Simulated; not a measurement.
# Rb2S3 (Cmc2_1) (80 atoms): a short ab initio trajectory

Aim: follow Rb2S3 (Cmc2_1) (80 atoms) for a short time with forces from DFT, then look at structure and electrons in the last frame.

Calculated with an electronic-structure code; Kohn-Sham DFT, RPBE, PAW (set soft_2), plane waves.

## Step 1: The starting structure

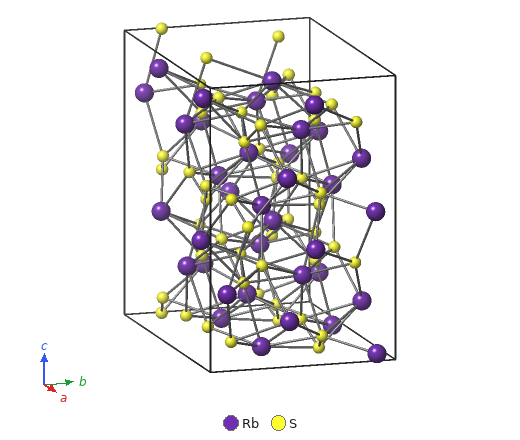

The cell as given, slightly off an axis (rubidium purple, sulfur yellow). Some periodic images of atoms are drawn too.

The cell holds 80 atoms: 32 Rb and 48 S. Cell: a = 15.026 Å, b = 10.375 Å, c = 15.538 Å, α = 90.0°, β = 90.0°, γ = 90.0°. It derives from Rb2S3 (Cmc2_1), repeated 2×1×2. Rb2S3, space group Cmc2_1, structure from the Crystallography Open Database, 2 x 1 x 2 conventional cells; every coordinate displaced by a Gaussian of 0.06 Å.

Limits known from the start: The Brillouin zone is sampled at Γ only, in a cell whose shortest periodic width is 10 Å.

## Step 2: Dynamics started at 900 K

A Langevin thermostat couples each atom to a heat bath, at the price of damped dynamics. The time step is 2.0 fs.

input.yaml reads:

```yaml
crystal:
  lattice:
    - [15.026, 0.0, 0.0]
    - [0.0, 10.375, 0.0]
    - [0.0, 0.0, 15.538]
  atoms:
    - { symbol: Rb, position: [0.25429, 0.93322, 0.15885] }
    - { symbol: Rb, position: [0.25101, 0.08149, 0.41085] }
    - { symbol: Rb, position: [0.99991, 0.42817, 0.15971] }
    - { symbol: Rb, position: [0.00043, 0.56898, 0.40661] }
    [... 70 atom lines left out ...]
    - { symbol: S, position: [0.85915, 0.33758, 0.82576] }
    - { symbol: S, position: [0.63709, 0.66212, 0.57927] }
    - { symbol: S, position: [0.74727, 0.70605, 0.50851] }
    - { symbol: S, position: [0.75725, 0.29718, 0.74788] }
    - { symbol: S, position: [0.49516, 0.21321, 0.49735] }
    - { symbol: S, position: [0.50507, 0.79353, 0.75301] }
kpoints:
  mp_grid: { grid: [1, 1, 1] }
hamiltonian:
  xc: rpbe
scf:
  occupations: { method: fermi_dirac, width: 0.025 }
output:
  forces: true
  stress: true
md:
  timestep: 2.0
  n_steps: 59
  ensemble: nvt_langevin
  temperature: 900
  initial_velocities: maxwell_boltzmann
  seed: 1780
```

Run with:

```sh
dft run input.yaml --threads 4 --pin off --max-ram 8192MiB --backend cpu --events-out ev --progress --plain --runs-dir out
```

Elapsed: 16 min, on 4 threads of Arm Neoverse V2, shared host; peak memory 2.8 GiB; 61 min of CPU time.

The program notes that the SCF threshold is loose for the stress and it switched symmetry off.

Rows from the run:

| time (fs) | T (K) | potential (meV/atom) |
| --- | --- | --- |
| 0.0 | 889 | 0.0 |
| 8.0 | 886 | 2.3 |
| 16.0 | 830 | 10.6 |
| 24.0 | 808 | 20.5 |
| 32.0 | 675 | 27.8 |
| 40.0 | 694 | 37.8 |
| 48.0 | 651 | 45.1 |
| 56.0 | 732 | 46.6 |
| 62.0 | 736 | 50.7 |
| 70.0 | 688 | 61.6 |
| 78.0 | 589 | 70.7 |
| 86.0 | 641 | 69.6 |
| 94.0 | 701 | 66.5 |
| 102.0 | 698 | 70.7 |
| 110.0 | 627 | 68.5 |
| 118.0 | 654 | 64.9 |

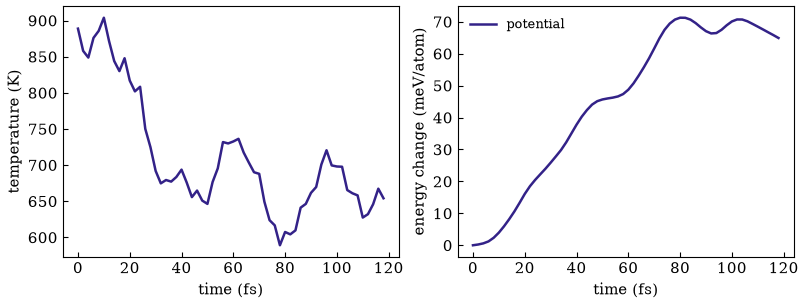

Temperature and energies against time.

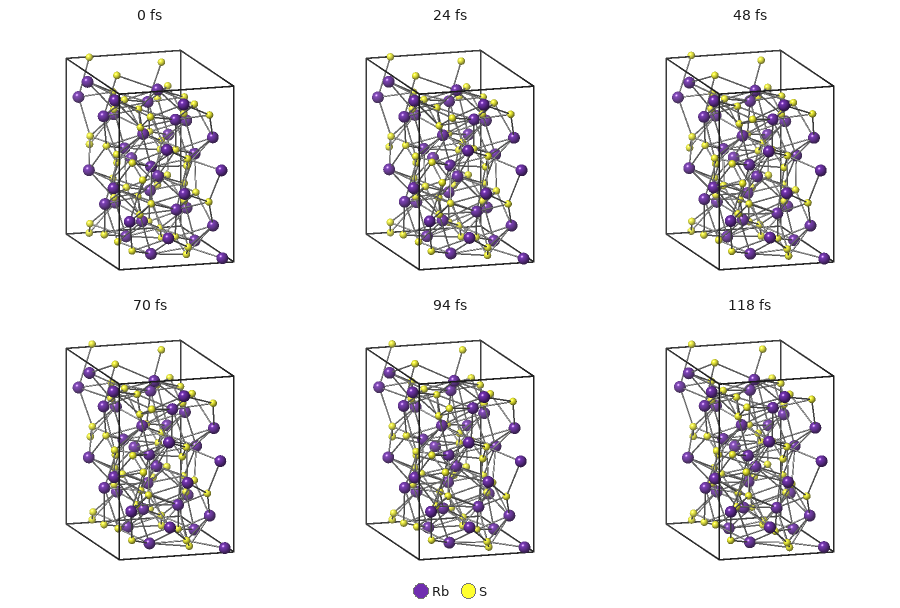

6 frames of the run.

Mean square displacement from the first frame to the last: Rb 0.13 Å², S 0.15 Å².

The mean square displacement by time lag:

| time lag (fs) | Rb (Å²) | S (Å²) |
| --- | --- | --- |
| 2.0 | 8.4e-5 | 2.1e-4 |
| 6.0 | 7.4e-4 | 0.00185 |
| 10.0 | 0.00202 | 0.00498 |
| 16.0 | 0.00496 | 0.0120 |
| 18.0 | 0.00619 | 0.0148 |
| 22.0 | 0.00896 | 0.0210 |
| 28.0 | 0.0138 | 0.0312 |
| 32.0 | 0.0175 | 0.0382 |
| 38.0 | 0.0236 | 0.0486 |
| 42.0 | 0.0279 | 0.0554 |
| 44.0 | 0.0301 | 0.0588 |
| 50.0 | 0.0371 | 0.0685 |
| 54.0 | 0.0419 | 0.0747 |
| 60.0 | 0.0492 | 0.0837 |

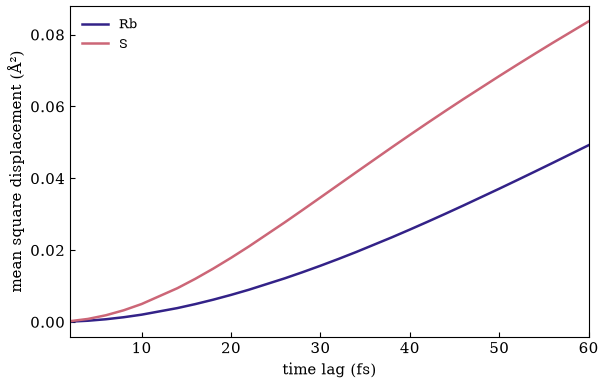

Mean square displacement against time lag.

Over the second half of 118 fs the temperature averages 664 K with swings of 40 K r.m.s. From first frame to last S has the largest mean square displacement, 0.15 Å² at the end; the farthest move is 0.81 Å. The mean temperature of 664 K lies well off the 900 K of the input, so the thermostat hasn't yet brought the run to equilibrium. The run spans 0.12 ps, too short for its means to be equilibrium values.

## Step 3: Local order late in the run

The g(r) is a mean over the second half; what follows it is taken at the last frame.

Density 2.93 g/cm³, 30.28 Å³ an atom.

Mean of 16 frames. g(r), total and by pair (bins of 0.2 Å):

| r (Å) | total | S-S | S-Rb | Rb-Rb |
| --- | --- | --- | --- | --- |
| 1.80 | 0.01 | 0.03 | 0.00 | 0.00 |
| 2.00 | 0.95 | 2.65 | 0.00 | 0.00 |
| 2.20 | 1.18 | 3.27 | 0.00 | 0.00 |
| 2.40 | 0.02 | 0.05 | 0.00 | 0.00 |
| 2.60 | 0.00 | 0.00 | 0.00 | 0.00 |
| 2.80 | 0.00 | 0.00 | 0.00 | 0.00 |
| 3.00 | 0.71 | 0.02 | 1.45 | 0.04 |
| 3.20 | 1.78 | 0.55 | 3.24 | 0.15 |
| 3.40 | 2.10 | 0.84 | 3.66 | 0.28 |
| 3.60 | 1.58 | 0.87 | 2.58 | 0.20 |
| 3.80 | 1.31 | 0.82 | 1.75 | 1.12 |
| 4.00 | 1.19 | 0.71 | 1.30 | 1.90 |
| 4.20 | 1.19 | 0.73 | 1.04 | 2.71 |
| 4.40 | 0.95 | 0.66 | 0.76 | 2.19 |
| 4.60 | 0.56 | 0.31 | 0.44 | 1.48 |
| 4.80 | 0.59 | 0.66 | 0.38 | 1.09 |
| 5.00 | 0.75 | 1.09 | 0.53 | 0.64 |
| 5.20 | 0.92 | 1.52 | 0.63 | 0.44 |
| 5.40 | 0.92 | 1.54 | 0.66 | 0.28 |
| 5.60 | 0.91 | 1.46 | 0.69 | 0.33 |
| 5.80 | 0.95 | 1.41 | 0.79 | 0.40 |
| 6.00 | 1.15 | 1.54 | 0.90 | 1.03 |
| 6.20 | 1.23 | 1.60 | 0.82 | 1.61 |
| 6.40 | 1.15 | 1.42 | 0.84 | 1.45 |
| 6.60 | 1.17 | 1.06 | 1.03 | 1.82 |
| 6.80 | 1.11 | 0.79 | 1.27 | 1.36 |
| 7.00 | 0.97 | 0.60 | 1.20 | 1.10 |
| 7.20 | 1.01 | 0.76 | 1.14 | 1.16 |

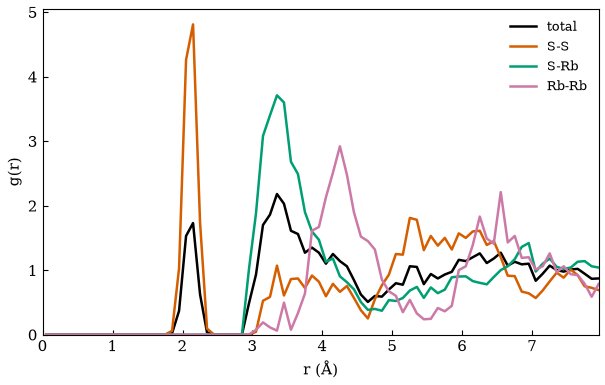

Pair distribution functions.

Bonds by pair of elements; cutoffs follow the first minimum of g(r), held within bounds set by covalent radii, and pairs that aren't listed don't count as bonded:

| pair A-B | cutoff (Å) | bonds | mean length (Å) | spread (Å) | shortest (Å) | B about A | A about B |
| --- | --- | --- | --- | --- | --- | --- | --- |
| S-S | 2.68 | 32 | 2.12 | 0.076 | 2.00 | 1.33 | 1.33 |
| S-Rb | 4.23 | 292 | 3.56 | 0.326 | 2.92 | 6.08 | 9.12 |

The cutoff for S-Rb falls short of the minimum of g(r), so counts run low and odd coordinations can be artefacts.

How many atoms have how many bonded neighbours:

| element | mean | 6 | 7 | 8 | 9 | 10 | 11 |
| --- | --- | --- | --- | --- | --- | --- | --- |
| Rb | 9.12 | 0 | 0 | 7 | 16 | 7 | 2 |
| S | 7.42 | 1 | 35 | 5 | 5 | 2 | 0 |

Bond length by coordination (bonds to H left out):

| element | coordination | atoms | mean bond length (Å) |
| --- | --- | --- | --- |
| Rb | 8 | 7 | 3.51 |
| Rb | 9 | 16 | 3.57 |
| Rb | 10 | 7 | 3.57 |
| Rb | 11 | 2 | 3.60 |
| S | 6 | 1 | 3.29 |
| S | 7 | 35 | 3.26 |
| S | 8 | 5 | 3.36 |
| S | 9 | 5 | 3.41 |
| S | 10 | 2 | 3.52 |

First main peaks of g(r), for some of the pairs, lie near 2.12 Å (S-S), 3.33 Å (S-Rb) and 4.23 Å (Rb-Rb).

## Step 4: Single point at the last frame

The last frame is solved again with fuller output, to read the electronic structure of a thermally displaced geometry.

input.yaml reads:

```yaml
crystal:
  lattice:
    - [15.026, 0.0, 0.0]
    - [0.0, 10.375, 0.0]
    - [0.0, 0.0, 15.538]
  atoms:
    - { symbol: Rb, position: [0.22051, 0.97847, 0.17809] }
    - { symbol: Rb, position: [0.25075, 0.07291, 0.42565] }
    - { symbol: Rb, position: [0.01833, 0.433, 0.16894] }
    - { symbol: Rb, position: [0.00961, 0.59524, 0.41769] }
    [... 70 atom lines left out ...]
    - { symbol: S, position: [0.86166, 0.30592, 0.82608] }
    - { symbol: S, position: [0.63495, 0.63012, 0.57285] }
    - { symbol: S, position: [0.74668, 0.67268, 0.49199] }
    - { symbol: S, position: [0.75103, 0.28007, 0.753] }
    - { symbol: S, position: [0.50916, 0.21933, 0.48857] }
    - { symbol: S, position: [0.48816, 0.80315, 0.74381] }
kpoints:
  mp_grid: { grid: [1, 1, 1] }
hamiltonian:
  xc: rpbe
scf:
  occupations: { method: fermi_dirac, width: 0.025 }
output:
  forces: true
  stress: true
  populations: true
  dos:
    method: { smearing: { sigma: 0.1 } }
    de: 0.1
    projected: { site_lists: { Rb: [Rb], S: [S] } }
  eigenvalues: true
  write_density: true
  write_potential: true
  volumetric_format: npy
  elf: true
```

Elapsed: 36 s, on 4 threads; peak memory 2.7 GiB; 2.3 min of CPU time.

Numbers from this run:

```
free energy                                      : -148291.7991 eV
free energy per atom                             : -1853.6475 eV/atom
SCF cycles                                       : 9
pressure                                         : 3.215 GPa
r.m.s. force component                           : 0.5417 eV/Å
longest force                                    : 1.698 eV/Å
Fermi energy                                     : 5.357 eV
gap (highest filled to lowest empty level) : 0.7091 eV
spilling of the projection                       : 0.008146
```

Length of the force by element:

| element | coordination | atoms | mean length of the force (eV/Å) | spread | least | most |
| --- | --- | --- | --- | --- | --- | --- |
| Rb | all | 32 | 0.616 | 0.286 | 0.190 | 1.53 |
| S | all | 48 | 1.02 | 0.346 | 0.232 | 1.70 |

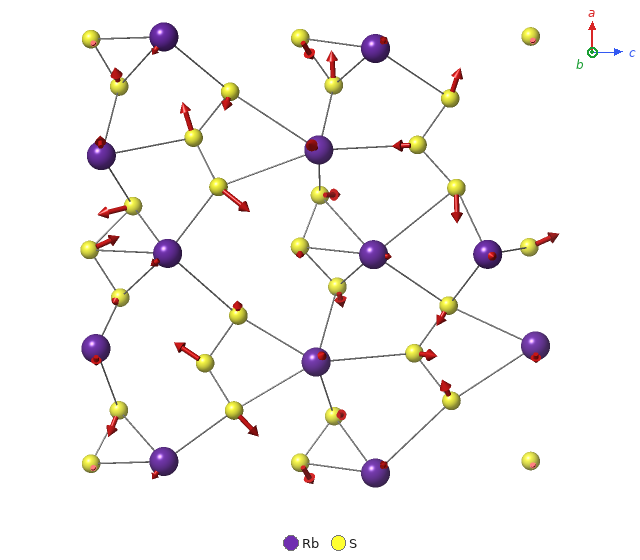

Forces as arrows; the longest in the cell is 1.70 eV/Å. Drawn is a slice 4 Å thick, seen along the normal of the ac plane. Bonds to atoms that aren't drawn are left out.

Löwdin charges by element (they lack the spilled electrons, 0.059 e an atom on average):

| element | coordination | atoms | mean charge (e) | spread | least | most |
| --- | --- | --- | --- | --- | --- | --- |
| Rb | all | 32 | 0.767 | 0.0135 | 0.740 | 0.794 |
| S | all | 48 | -0.413 | 0.285 | -0.692 | 0.0304 |

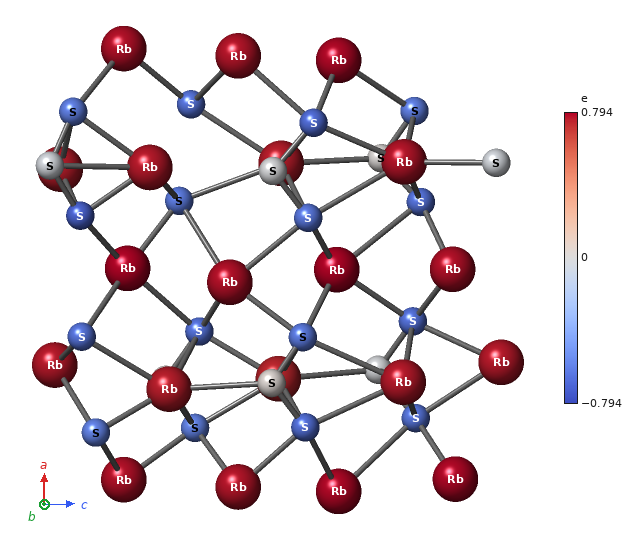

Atoms coloured by Löwdin charge. Drawn is a slice 5 Å thick, seen along the normal of the ac plane.

Density of states as counts of states in windows of 1 eV (from the Fermi level), total and the larger projections:

| from (eV) | to (eV) | total | S p | Rb s | S s | Rb p |
| --- | --- | --- | --- | --- | --- | --- |
| -14 | -13 | 17.4 | 2.6 | 0.5 | 12.5 | 1.8 |
| -13 | -12 | 35.6 | 2.2 | 0.5 | 11.5 | 21.4 |
| -12 | -11 | 149.9 | 3.0 | 0.6 | 6.8 | 139.4 |
| -11 | -10 | 48.1 | 2.9 | 0.4 | 19.5 | 25.2 |
| -10 | -9 | 4.9 | 0.5 | 0.1 | 3.6 | 0.8 |
| -9 | -7 | 0.0 | 0.0 | 0.0 | 0.0 | 0.0 |
| -7 | -6 | 1.7 | 1.5 | 0.0 | 0.2 | 0.0 |
| -6 | -5 | 42.5 | 37.1 | 0.8 | 3.7 | 0.4 |
| -5 | -4 | 48.1 | 43.7 | 1.2 | 1.7 | 0.8 |
| -4 | -3 | 3.7 | 3.5 | 0.1 | 0.0 | 0.1 |
| -3 | -2 | 69.2 | 64.2 | 1.8 | 1.0 | 0.7 |
| -2 | -1 | 38.0 | 36.1 | 0.5 | 0.3 | 0.3 |
| -1 | 0 | 20.8 | 19.7 | 0.3 | 0.1 | 0.1 |
| 0 | 1 | 6.6 | 5.0 | 0.3 | 0.7 | 0.0 |
| 1 | 2 | 29.4 | 22.3 | 1.3 | 2.7 | 0.1 |
| 2 | 3 | 27.7 | 17.6 | 3.6 | 2.3 | 0.1 |
| 3 | 4 | 34.5 | 6.2 | 12.4 | 1.1 | 0.1 |

Between -26 and -14 eV lie 32 more states.

The stored curve holds about 512 of the 576 electrons; the rest, give or take the few that broadening carries across the Fermi level, lie in deeper levels below its range.

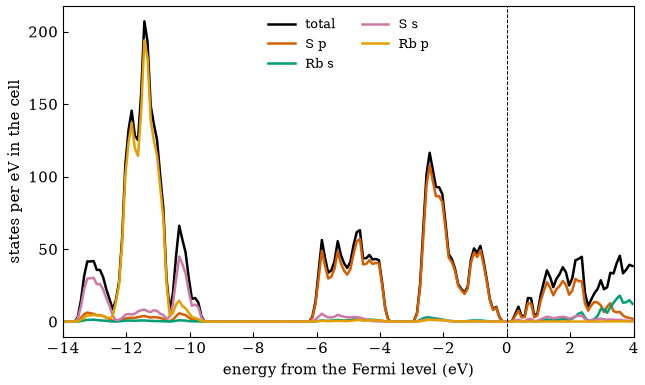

Total and projected density of states, with the broadening of the input.

The levels nearest the highest filled one (over half full), pooled over k-points and spins:

| level less the highest filled one (eV) | occupation |
| --- | --- |
| -0.454 | 2 |
| -0.399 | 2 |
| -0.351 | 2 |
| -0.281 | 2 |
| -0.216 | 2 |
| 0 | 2 |
| 0.709 | 0 |
| 1.04 | 0 |
| 1.10 | 0 |
| 1.42 | 0 |
| 1.50 | 0 |
| 1.57 | 0 |

Mean Löwdin charges: Rb +0.77, S -0.41 e (they miss 0.81 % of the electrons, so they add up to more than the cell's charge). The largest share in the top eV of filled states is S p (97 % of the projected weight), and in the lowest eV of empty states S p (84 % of the projected weight).

## Step 5: Summary of results

```
mean temperature, second half                    : 663.8 K
temperature swing, second half                   : 39.51 K
mean pressure, second half                       : 3.74 GPa
free energy per atom                             : -1853.6475 eV/atom
density                                          : 2.93 g/cm³
pressure                                         : 3.215 GPa
r.m.s. force component                           : 0.5417 eV/Å
gap (highest filled to lowest empty level) : 0.7091 eV
wall time of the 2 DFT runs                      : 16 min
```

What this shows: Over the second half of 118 fs the temperature averages 664 K with swings of 40 K r.m.s. The mean temperature of 664 K lies well off the 900 K of the input, so the thermostat hasn't yet brought the run to equilibrium. The run spans 0.12 ps, too short for its means to be equilibrium values. The highest filled and lowest empty levels differ by 0.709 eV at Γ alone; the mesh holds the band edges only if they fold onto it, so the gap at this level can be narrower or closed, while semilocal functionals tend to narrow gaps against experiment.

**Limits.** The pressure of 3.2 GPa is that of one thermal frame at a volume set beforehand, without the kinetic term.

[Logs are printed without paths, hosts, clocks, repeated set-up lines and the standing remarks that a program may print on its own settings, such as how far it seeks lower states.]

[Hosts, paths, dates, database ids (printed as entryN), source tags and the programs' standing remarks are cut or masked in the printed files.]
